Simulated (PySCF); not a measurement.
**C4H4S: fields and orbitals**

Aim: take C4H4S and probe its ring current by NICS, treat its π system by CASSCF and NEVPT2 and compute its lowest excited states.

The runs use PySCF 2.14.0; levels as typed in each script, gas phase, geometry from GFN2-xTB.

### Step 1. The system as given

SMILES `c1ccsc1`, 9 atoms, charge 0, spin multiplicity 1.

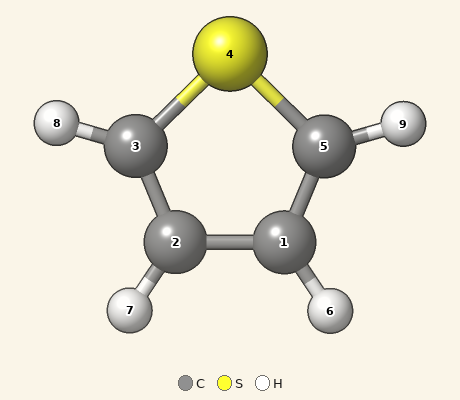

The structure; carbon grey, sulfur yellow, hydrogen white; atoms are numbered from 1 in the order of the file.

As a file:

```xyz
9
C4H4S
C     1.2655    0.7073    0.0000
C     1.2656   -0.7072    0.0000
C     0.0126   -1.2258    0.0000
S    -1.1929    0.0000    0.0000
C     0.0125    1.2258    0.0000
H     2.1593    1.3051    0.0000
H     2.1594   -1.3049    0.0000
H    -0.2847   -2.2555    0.0000
H    -0.2849    2.2554    0.0000
```

### Step 2. Ring currents (PBE/def2-svp)

The input, input.py:

```python
import numpy as np
from pyscf import gto, scf, dft
from pyscf.prop import nmr
from pyscf.data import nist

def solve(mol, dm0=None, hcore=None):
    mf = (dft.UKS if mol.spin else dft.RKS)(mol, xc='pbe')
    mf.grids.level = 3
    mf.conv_tol, mf.max_cycle = 1e-8, 80
    if hcore is not None:
        mf.get_hcore = lambda *args: hcore
    mf.kernel(dm0)
    if not mf.converged:
        mf = mf.newton().run(mf.mo_coeff, mf.mo_occ, max_cycle=30)
    assert mf.converged, 'SCF not converged'
    return mf

mol = gto.M(atom='''
C      1.26548     0.70733     0.00000
C      1.26556    -0.70722     0.00000
C      0.01265    -1.22583     0.00000
S     -1.19289    -0.00004     0.00000
C      0.01251     1.22580     0.00000
H      2.15927     1.30509     0.00000
H      2.15942    -1.30488     0.00000
H     -0.28470    -2.25548     0.00000
H     -0.28495     2.25542     0.00000
''', basis='def2-svp', charge=0, spin=0, verbose=4)
mf = solve(mol)
vxc = nmr.rks.get_vxc_giao  # smaller grid blocks
nmr.rks.get_vxc_giao = lambda *a, **k: vxc(*a, **{**k, 'max_memory': 300})
calc = nmr.RKS(mf)
calc.cphf = True
nuclei = calc.kernel()
mo1 = calc.mo10
# ring centres and points 1 angstrom above and below them
points = np.array([
    [0.2727, 0.0000, 0.0000],
    [0.2727, 0.0000, 1.0000],
    [0.2727, 0.0000, -1.0000],
]) / nist.BOHR
mol.atom_coord = lambda i, unit='Bohr': points[i]
idx = range(len(points))
sigma = (calc.dia(shielding_nuc=idx) + calc.para(mo10=mo1, shielding_nuc=idx)[0]) * nist.ALPHA**2 * 1e6
for p, t in zip(points, sigma):
    print('NICS at %8.4f %8.4f %8.4f  %8.2f ppm' % (*(p * nist.BOHR), -t.trace() / 3))
occ = mf.mo_coeff[:, mf.mo_occ > 0]
dm1 = np.array([mf.mo_coeff @ (2 * x) @ occ.T for x in mo1])
np.savez('result.npz', sigma=sigma, nuclei=nuclei, dm0=mf.make_rdm1(), dm1=dm1, e=mf.e_tot, eps=mf.mo_energy, occ=mf.mo_occ)
```

On the command line:

```bash
$ OMP_NUM_THREADS=1 python input.py
```

Log:

```text
[ENV] PYSCF_TMPDIR <dir>
[ENV] PYSCF_MAX_MEMORY 1375
[INPUT] verbose = 4
[INPUT] num. atoms = 9
[INPUT] num. electrons = 44
[INPUT] charge = 0
[INPUT] spin (= nelec alpha-beta = 2S) = 0
[INPUT] symmetry False subgroup None
[INPUT] Mole.unit = angstrom
[INPUT] Symbol           X                Y                Z      unit          X                Y                Z       unit  Magmom
[INPUT]  1 C      1.265480000000   0.707330000000   0.000000000000 AA    2.391410616115   1.336659979689   0.000000000000 Bohr   0.0
[INPUT]  2 C      1.265560000000  -0.707220000000   0.000000000000 AA    2.391561794205  -1.336452109815   0.000000000000 Bohr   0.0
[INPUT]  3 C      0.012650000000  -1.225830000000   0.000000000000 AA    0.023905035476  -2.316482975276   0.000000000000 Bohr   0.0
[INPUT]  4 S     -1.192890000000  -0.000040000000   0.000000000000 AA   -2.254235396732  -0.000075589045   0.000000000000 Bohr   0.0
[INPUT]  5 C      0.012510000000   1.225800000000   0.000000000000 AA    0.023640473818   2.316426283492   0.000000000000 Bohr   0.0
[INPUT]  6 H      2.159270000000   1.305090000000   0.000000000000 AA    4.080428928990   2.466262667909   0.000000000000 Bohr   0.0
[INPUT]  7 H      2.159420000000  -1.304880000000   0.000000000000 AA    4.080712387908  -2.465865825422   0.000000000000 Bohr   0.0
[INPUT]  8 H     -0.284700000000  -2.255480000000   0.000000000000 AA   -0.538005027664  -4.262239479434   0.000000000000 Bohr   0.0
[INPUT]  9 H     -0.284950000000   2.255420000000   0.000000000000 AA   -0.538477459195   4.262126095867   0.000000000000 Bohr   0.0

nuclear repulsion = 203.529460664031
number of shells = 44
number of NR pGTOs = 160
number of NR cGTOs = 94
basis = def2-svp
ecp = {}

******** <class 'pyscf.dft.rks.RKS'> ********
method = RKS
initial guess = minao
damping factor = 0
level_shift factor = 0
DIIS = <class 'pyscf.scf.diis.CDIIS'>
diis_start_cycle = 1
diis_space = 8
diis_damp = 0
SCF conv_tol = 1e-08
SCF conv_tol_grad = None
SCF max_cycles = 80
direct_scf = True
direct_scf_tol = 1e-13
XC library pyscf.dft.libxc version 7.0.0
    S. Lehtola, C. Steigemann, M. J.T. Oliveira, and M. A.L. Marques.,  SoftwareX 7, 1–5 (2018)
XC functionals = pbe
    J. P. Perdew, K. Burke, and M. Ernzerhof.,  Phys. Rev. Lett. 77, 3865 (1996)
    J. P. Perdew, K. Burke, and M. Ernzerhof.,  Phys. Rev. Lett. 78, 1396 (1997)
    J. P. Perdew, K. Burke, and M. Ernzerhof.,  Phys. Rev. Lett. 77, 3865 (1996)
    J. P. Perdew, K. Burke, and M. Ernzerhof.,  Phys. Rev. Lett. 78, 1396 (1997)
radial grids:
    Treutler-Ahlrichs [JCP 102, 346 (1995); DOI:10.1063/1.469408] (M4) radial grids

becke partition: Becke, JCP 88, 2547 (1988); DOI:10.1063/1.454033
pruning grids: <function nwchem_prune at 0x73f460b8b6a0>
grids dens level: 3
symmetrized grids: False
atomic radii adjust function: <function treutler_atomic_radii_adjust at 0x73f460b8bc40>
small_rho_cutoff = 0
Set gradient conv threshold to 0.0001
Initial guess from minao.
tot grids = 114584
init E= -553.042597200465
  HOMO = -0.286263509674999  LUMO = -0.105724843784432  gap/eV = 4.91271
cycle= 1 E= -552.336637415509  delta_E= 0.706  |g|= 0.457  |ddm|= 3.56
  HOMO = -0.136514124920839  LUMO = 0.0208246938681254  gap/eV = 4.28141
cycle= 2 E= -552.167509210453  delta_E= 0.169  |g|= 0.875  |ddm|= 1.58
  HOMO = -0.20294915200289  LUMO = -0.0279877249436677  gap/eV = 4.76094
cycle= 3 E= -552.389350674292  delta_E= -0.222  |g|= 0.155  |ddm|= 1.31
  HOMO = -0.214281926465888  LUMO = -0.0411148068620504  gap/eV = 4.71212
cycle= 4 E= -552.396666243224  delta_E= -0.00732  |g|= 0.0493  |ddm|= 0.272
  HOMO = -0.212053786776771  LUMO = -0.0402325351102948  gap/eV = 4.67549
cycle= 5 E= -552.3972199479  delta_E= -0.000554  |g|= 0.0185  |ddm|= 0.0661
  HOMO = -0.212319288801968  LUMO = -0.0398411356327006  gap/eV = 4.69337
cycle= 6 E= -552.397313998099  delta_E= -9.41e-05  |g|= 0.00465  |ddm|= 0.028
  HOMO = -0.212357845280801  LUMO = -0.0399480379526453  gap/eV = 4.69151
cycle= 7 E= -552.397319765963  delta_E= -5.77e-06  |g|= 0.000229  |ddm|= 0.00596
  HOMO = -0.212348180285578  LUMO = -0.0399341187856082  gap/eV = 4.69163
cycle= 8 E= -552.397319780266  delta_E= -1.43e-08  |g|= 5.31e-05  |ddm|= 0.000467
  HOMO = -0.212352147376099  LUMO = -0.039937491039042  gap/eV = 4.69164
cycle= 9 E= -552.397319781285  delta_E= -1.02e-09  |g|= 1.08e-05  |ddm|= 0.000116
  HOMO = -0.212351812224626  LUMO = -0.03993732490351  gap/eV = 4.69164
Extra cycle  E= -552.397319781094  delta_E= 1.91e-10  |g|= 2.74e-05  |ddm|= 4.6e-05
converged SCF energy = -552.397319781094

******** <class 'pyscf.prop.nmr.rks.NMR'> for <class 'pyscf.dft.rks.RKS'> ********
gauge = GIAO
shielding for atoms range(0, 9)
Solving MO10 eq with CPHF.
CPHF conv_tol = 1e-09
CPHF max_cycle_cphf = 20

total shielding of atom 0 C
B_x [ 3.72883440e+01 -2.01027484e+01  1.85678692e-13]
B_y [-3.23418766e+01  2.12168529e+01 -1.39052714e-13]
B_z [-1.04229507e-13 -3.33275861e-13  1.61241515e+02]
dia-magnetic contribution
B_x [ 2.62048000e+02 -3.82090757e-01 -3.92212635e-14]
B_y [1.64969037e+00 2.56950747e+02 1.33678577e-14]
B_z [-5.19893903e-14  2.72448686e-13  2.24317828e+02]
para-magnetic contribution
B_x [-2.24759656e+02 -1.97206576e+01  2.24899955e-13]
B_y [-3.39915670e+01 -2.35733894e+02 -1.52420571e-13]
B_z [-5.22401168e-14 -6.05724547e-13 -6.30763127e+01]
occ part of para-magnetism
B_x [ 2.89153146e+01 -4.53722997e+00  5.98706727e-14]
B_y [-1.38757843e+01  4.67989796e+01 -2.32067721e-13]
B_z [-4.70404273e-13 -7.55231781e-13  1.49574032e+02]
vir part of para-magnetism
B_x [-2.53674971e+02 -1.51834276e+01  1.65029282e-13]
B_y [-2.01157827e+01 -2.82532874e+02  7.96471492e-14]
B_z [ 4.18164156e-13  1.49507234e-13 -2.12650345e+02]

total shielding of atom 1 C
B_x [3.72799217e+01 2.01052336e+01 1.72313523e-13]
B_y [3.23468180e+01 2.12192737e+01 1.72330606e-13]
B_z [2.73338220e-15 3.86028673e-13 1.61247427e+02]
dia-magnetic contribution
B_x [ 2.62048247e+02  3.82620150e-01 -1.55160741e-14]
B_y [-1.64927565e+00  2.56951029e+02 -6.80305955e-14]
B_z [-1.98905744e-12  7.68778019e-13  2.24318934e+02]
para-magnetic contribution
B_x [-2.24768326e+02  1.97226134e+01  1.87829597e-13]
B_y [ 3.39960936e+01 -2.35731755e+02  2.40361202e-13]
B_z [ 1.99179082e-12 -3.82749346e-13 -6.30715074e+01]
occ part of para-magnetism
B_x [2.89116345e+01 4.53481561e+00 3.20414754e-14]
B_y [1.38741449e+01 4.67988324e+01 4.95361929e-14]
B_z [ 4.99136468e-12 -1.72693220e-12  1.49573777e+02]
vir part of para-magnetism
B_x [-2.53679960e+02  1.51877978e+01  1.55788121e-13]
B_y [ 2.01219488e+01 -2.82530587e+02  1.90825009e-13]
B_z [-2.99957386e-12  1.34418285e-12 -2.12645284e+02]

total shielding of atom 2 C
B_x [ 6.37707022e+01 -7.34943958e+00  1.32046607e-13]
B_y [-7.15361425e+00 -7.41415704e+00  3.65693093e-14]
B_z [-1.77860499e-14 -3.28432818e-14  1.53110017e+02]
dia-magnetic contribution
B_x [ 2.63546666e+02 -3.28089643e+00 -5.96211743e-14]
B_y [-6.03156344e+00  2.64094557e+02 -3.29803970e-14]
B_z [-6.64754139e-13 -1.40898066e-12  2.38946289e+02]
para-magnetic contribution
B_x [-1.99775963e+02 -4.06854314e+00  1.91667781e-13]
B_y [-1.12205081e+00 -2.71508714e+02  6.95497062e-14]
B_z [ 6.46968089e-13  1.37613737e-12 -8.58362721e+01]
occ part of para-magnetism
B_x [4.22381706e+01 6.05255937e-01 4.24486155e-14]
B_y [1.24396240e+01 2.62699399e+01 5.04261678e-14]
B_z [1.36840039e-12 3.39544625e-12 1.17773246e+02]
vir part of para-magnetism
B_x [-2.42014134e+02 -4.67379908e+00  1.49219165e-13]
B_y [-1.35616748e+01 -2.97778654e+02  1.91235385e-14]
B_z [-7.21432305e-13 -2.01930888e-12 -2.03609518e+02]

total shielding of atom 3 S
B_x [ 2.13592002e+02 -2.25408529e-02 -5.36653973e-13]
B_y [-3.06590722e-02  3.28459369e+02 -9.78890401e-13]
B_z [8.32242547e-12 3.81855256e-13 4.51318402e+02]
dia-magnetic contribution
B_x [ 1.05820740e+03  1.77830281e-04 -3.10730687e-14]
B_y [ 2.16143037e-04  1.05819856e+03 -3.64640182e-14]
B_z [-3.72637570e-12 -4.75741152e-13  1.05306202e+03]
para-magnetic contribution
B_x [-8.44615396e+02 -2.27186832e-02 -5.05580905e-13]
B_y [-3.08752153e-02 -7.29739186e+02 -9.42426382e-13]
B_z [ 1.20488012e-11  8.57596409e-13 -6.01743620e+02]
occ part of para-magnetism
B_x [ 5.55579261e+01  1.29597186e-03 -1.70896153e-13]
B_y [-1.77258364e-03  3.01711046e+01 -6.53216685e-14]
B_z [-1.42864182e-11 -4.32430845e-12  1.29318406e+02]
vir part of para-magnetism
B_x [-9.00173322e+02 -2.40146550e-02 -3.34684752e-13]
B_y [-2.91026316e-02 -7.59910290e+02 -8.77104714e-13]
B_z [ 2.63352194e-11  5.18190486e-12 -7.31062027e+02]

total shielding of atom 4 C
B_x [6.37771419e+01 7.35150724e+00 2.66671770e-13]
B_y [ 7.16036150e+00 -7.41180359e+00 -2.20387101e-14]
B_z [1.05054108e-13 1.86592158e-13 1.53121072e+02]
dia-magnetic contribution
B_x [ 2.63547188e+02  3.28205600e+00 -6.57134058e-14]
B_y [6.03273217e+00 2.64096802e+02 2.78332703e-14]
B_z [ 9.09604410e-14 -7.97089464e-13  2.38946960e+02]
para-magnetic contribution
B_x [-1.99770046e+02  4.06945125e+00  3.32385176e-13]
B_y [ 1.12762933e+00 -2.71508606e+02 -4.98719803e-14]
B_z [ 1.40936669e-14  9.83681622e-13 -8.58258887e+01]
occ part of para-magnetism
B_x [ 4.22404674e+01 -6.05183441e-01  1.37329239e-13]
B_y [-1.24398148e+01  2.62672319e+01 -2.17476704e-14]
B_z [-6.98848246e-13  2.17717941e-12  1.17776495e+02]
vir part of para-magnetism
B_x [-2.42010514e+02  4.67463469e+00  1.95055937e-13]
B_y [ 1.35674441e+01 -2.97775838e+02 -2.81243099e-14]
B_z [ 7.12941913e-13 -1.19349778e-12 -2.03602383e+02]

total shielding of atom 5 H
B_x [ 2.73612883e+01  2.56512912e-01 -8.69459342e-15]
B_y [-7.91615442e-01  2.48630677e+01  2.11924451e-14]
B_z [-4.35225748e-14 -3.49363523e-14  2.19874373e+01]
dia-magnetic contribution
B_x [3.86518911e+01 7.13633324e+00 1.90762921e-15]
B_y [7.65036465e+00 3.19016814e+01 1.99843857e-14]
B_z [-3.93857309e-14  6.18078924e-14  2.00638601e+01]
para-magnetic contribution
B_x [-1.12906028e+01 -6.87982033e+00 -1.06022226e-14]
B_y [-8.44198009e+00 -7.03861368e+00  1.20805936e-15]
B_z [-4.13684386e-15 -9.67442447e-14  1.92357726e+00]
occ part of para-magnetism
B_x [ 1.75941946e+00  1.70172770e+00 -5.48612350e-15]
B_y [ 1.66464363e+00  4.15557125e-01 -2.60151366e-15]
B_z [ 7.68811512e-14 -1.27900159e-13 -1.19635719e+01]
vir part of para-magnetism
B_x [-1.30500222e+01 -8.58154803e+00 -5.11609913e-15]
B_y [-1.01066237e+01 -7.45417080e+00  3.80957302e-15]
B_z [-8.10179951e-14  3.11559144e-14  1.38871492e+01]

total shielding of atom 6 H
B_x [ 2.73611010e+01 -2.56528805e-01 -5.27766053e-15]
B_y [ 7.91823457e-01  2.48627806e+01 -1.11378780e-14]
B_z [-4.34759794e-15 -3.65339511e-14  2.19884425e+01]
dia-magnetic contribution
B_x [ 3.86533549e+01 -7.13560319e+00  4.01393846e-14]
B_y [-7.64959224e+00  3.18999390e+01 -6.80612606e-14]
B_z [-2.27566649e-13  4.71923434e-13  2.00637036e+01]
para-magnetic contribution
B_x [-1.12922539e+01  6.87907439e+00 -4.54170451e-14]
B_y [ 8.44141570e+00 -7.03715845e+00  5.69233826e-14]
B_z [ 2.23219051e-13 -5.08457385e-13  1.92473888e+00]
occ part of para-magnetism
B_x [ 1.75973368e+00 -1.70157018e+00 -2.00456507e-14]
B_y [-1.66444546e+00  4.15108332e-01  5.80542525e-16]
B_z [ 3.36092764e-14 -6.56329198e-13 -1.19637712e+01]
vir part of para-magnetism
B_x [-1.30519876e+01  8.58064456e+00 -2.53713944e-14]
B_y [ 1.01058612e+01 -7.45226678e+00  5.63428400e-14]
B_z [1.89609775e-13 1.47871813e-13 1.38885100e+01]

total shielding of atom 7 H
B_x [ 2.53540578e+01 -4.41655639e-01 -5.25180584e-15]
B_y [-2.03833510e+00  2.70917203e+01 -7.54269057e-15]
B_z [-7.74778597e-14 -3.29140369e-14  2.21240077e+01]
dia-magnetic contribution
B_x [ 2.80963617e+01  2.82776091e+00 -2.01173646e-14]
B_y [2.47425476e+00 4.35949288e+01 2.83657791e-14]
B_z [ 1.47585992e-13 -3.68972681e-13  2.25584810e+01]
para-magnetic contribution
B_x [-2.74230386e+00 -3.26941655e+00  1.48655588e-14]
B_y [-4.51258986e+00 -1.65032085e+01 -3.59084697e-14]
B_z [-2.25063852e-13  3.36058644e-13 -4.34473295e-01]
occ part of para-magnetism
B_x [-5.30168414e-01  1.23284664e+00 -1.48244566e-15]
B_y [ 1.77564975e+00  2.64904418e+00 -1.67401584e-15]
B_z [-3.84386712e-13  3.95024657e-13 -8.35288790e+00]
vir part of para-magnetism
B_x [-2.21213545e+00 -4.50226319e+00  1.63480044e-14]
B_y [-6.28823961e+00 -1.91522527e+01 -3.42344539e-14]
B_z [ 1.59322860e-13 -5.89660121e-14  7.91841460e+00]

total shielding of atom 8 H
B_x [ 2.53545472e+01  4.41406634e-01 -2.58707648e-17]
B_y [2.03837025e+00 2.70921193e+01 2.50465653e-14]
B_z [-3.16610996e-14  2.76059677e-14  2.21231587e+01]
dia-magnetic contribution
B_x [ 2.80968151e+01 -2.82908773e+00 -1.93500019e-14]
B_y [-2.47578522e+00  4.35946947e+01  4.12536289e-14]
B_z [-1.52395427e-13 -2.19111166e-13  2.25579749e+01]
para-magnetic contribution
B_x [-2.74226785e+00  3.27049436e+00  1.93241311e-14]
B_y [ 4.51415546e+00 -1.65025754e+01 -1.62070636e-14]
B_z [ 1.20734327e-13  2.46717134e-13 -4.34816171e-01]
occ part of para-magnetism
B_x [-5.29763346e-01 -1.23330350e+00  1.39040454e-14]
B_y [-1.77596683e+00  2.64868712e+00 -1.71506383e-14]
B_z [ 2.39068393e-13  2.60779342e-13 -8.35320662e+00]
vir part of para-magnetism
B_x [-2.21250450e+00  4.50379786e+00  5.42008572e-15]
B_y [ 6.29012229e+00 -1.91512625e+01  9.43574722e-16]
B_z [-1.18334066e-13 -1.40622081e-14  7.91839045e+00]
NICS at   0.2727   0.0000   0.0000    -13.45 ppm
NICS at   0.2727   0.0000   1.0000    -11.69 ppm
NICS at   0.2727   0.0000  -1.0000    -11.69 ppm
```

Wall time 11 s (1 thread of Intel Xeon Platinum 8488C (Sapphire Rapids), shared host); peak memory 0.5 GiB.

### Step 3. Post-processing

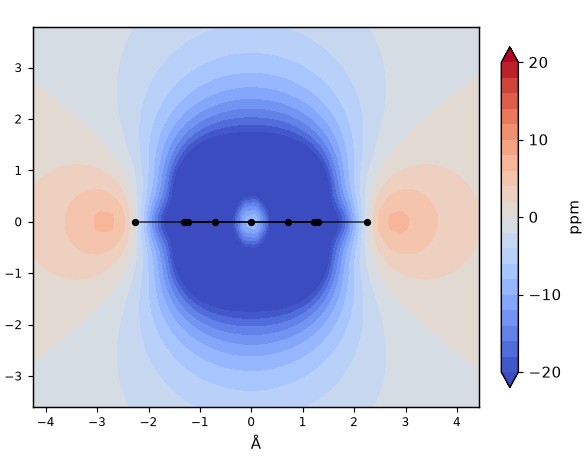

NICSzz (the component normal to the ring) in a plane perpendicular to the 5-membered ring C1/C2/C3/S4/C5; GIAO shieldings; atoms are projected onto the map; negative values mean shielding.

**Is the ring aromatic by this magnetic criterion?**

It is strongly diatropic (aromatic): NICS(0) = −13.4, NICS(1) = −11.7, NICS(1)zz = −28.6 ppm.

**What absolute proton shieldings does the same calculation give?**

From 24.7 ppm (H6 and H7) to 24.9 ppm (H8 and H9).

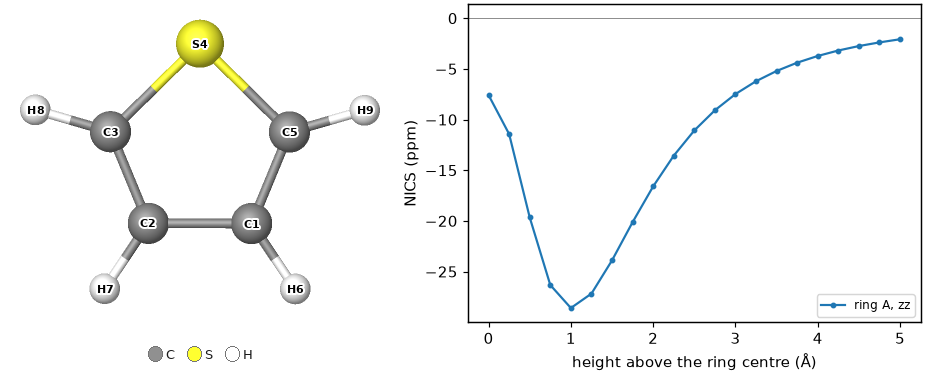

GIAO NICS scans along the ring normals; ring A: 5-membered ring C1/C2/C3/S4/C5.

**What does each scan say about the ring current?**

Ring A is strongly diatropic (aromatic): NICSzz reaches −28.6 ppm at 1.00 Å; NICS(0) = −13.4, NICS(1) = −11.7, NICS(1)zz = −28.6 ppm.

(Part 1 of 3 ends here.)
